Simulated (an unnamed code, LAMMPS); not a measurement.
**What do other settings change for glassy 40SiO2-28Al2O3-16Li2O-16SrO (mol %) (85 atoms)?**

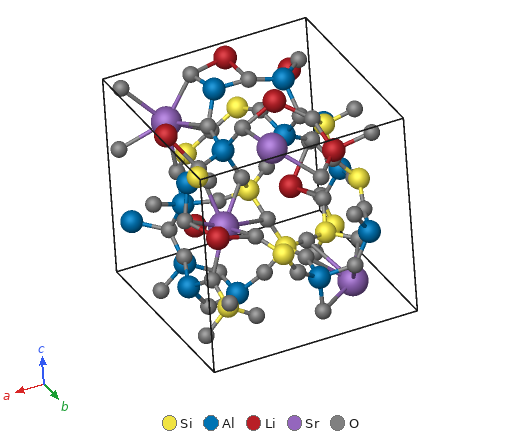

The cell (silicon yellow, aluminium blue, lithium red, strontium purple, oxygen grey). Bonds to atoms that aren't drawn are left out. Some periodic images of atoms are drawn too.

Density of this cell: 2.64 g/cm³. The cell holds 85 atoms: 10 Si, 14 Al, 8 Li, 4 Sr and 49 O. Its edges and angles: a = 10.514 Å, b = 10.514 Å, c = 10.514 Å, α = 90.0°, β = 90.0°, γ = 90.0°. 85 atoms (10 Si, 14 Al, 8 Li, 4 Sr, 49 O) placed at random at 2.64 g/cm³, melted at 4000 K for 10 ps at fixed volume with the Morse and Coulomb pair potential with partial charges (Pedone, Malavasi, Menziani, Cormack and Segre, J. Phys. Chem. B 110, 11780 (2006)). Quenched from 4000 K to 300 K at 6 K/ps and fixed volume, held 5 ps, then minimised at fixed cell.

Geometry: as in the input.

Reference run: Kohn-Sham DFT, PBE, PAW (set soft_2), plane waves (unnamed code), cutoff 420 eV, Γ point, fixed occupations.

| Item | Value |
| --- | --- |
| r.m.s. force component | 0.7676 eV/Å |
| pressure | 3.237 GPa |
| gap (highest filled to lowest empty level) | 3.693 eV |
| SCF cycles | 9 |
| time | 14 s on 4 threads of Arm Neoverse V2, shared host |

Q: Estimate how much each variant changes the results, and its time and memory.
- cutoff 500 eV
- functional PBE0
- cutoff 600 eV
- functional LDA

Each row is set against the plane-wave reference (Kohn-Sham DFT, PBE, PAW (set soft_2), plane waves; r.m.s. force component 0.768 eV/Å). Energies are set beside the reference only for runs with its functional, potentials and electron count. The program adds a Pulay correction for the finite basis to its stress, so pressure follows the cutoff otherwise than in a code without one. Times are for 4 threads of Arm Neoverse V2, shared host. The reference's time includes ELF and grids, which some other runs skip.

```
            run  Δ force, r.m.s. (meV/Å)  share of r.m.s. force (%)  Δ energy (meV/atom)  Δ pressure (GPa)  Δ gap (eV)  cycles   time  host memory (GiB)
      reference                        -                          -                    -                 -           -       9   14 s                1.3
  cutoff 500 eV                      0.5                     0.0652                -2.90            0.0097      6.0e-4       9   16 s                1.7
functional PBE0                      145                       18.9                    -             -4.01        2.35      16  3 min                3.1
  cutoff 600 eV                    0.441                     0.0575                -3.31            0.0019      5.0e-4       9   20 s                2.2
 functional LDA                      149                       19.4                    -             -6.41      -0.183      10   12 s                1.2
```

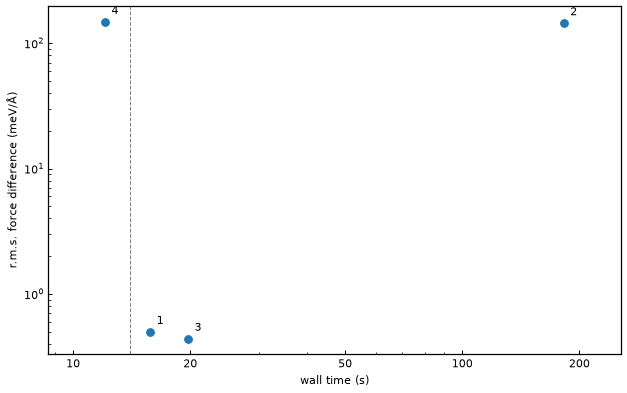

Force difference from the reference against wall time; the dashed line marks the reference's time. Points: 1 cutoff 500 eV; 2 functional PBE0; 3 cutoff 600 eV; 4 functional LDA.

Among the changes of functional, dispersion, potentials or spin set against this reference, functional LDA moves the forces most, by 149 meV/Å r.m.s. (19 %). Among numerical settings the force difference runs from 0.44 meV/Å (cutoff 600 eV) to 0.5 meV/Å (cutoff 500 eV). The gap changes by +2.35 eV with PBE0. 

[Logs are printed without paths, hosts, clocks, repeated set-up lines and the standing remarks that a program may print on its own settings, such as how far it seeks lower states.]

[Hosts, paths, dates, database ids (printed as entryN), source tags and the programs' standing remarks are cut or masked in the printed files.]
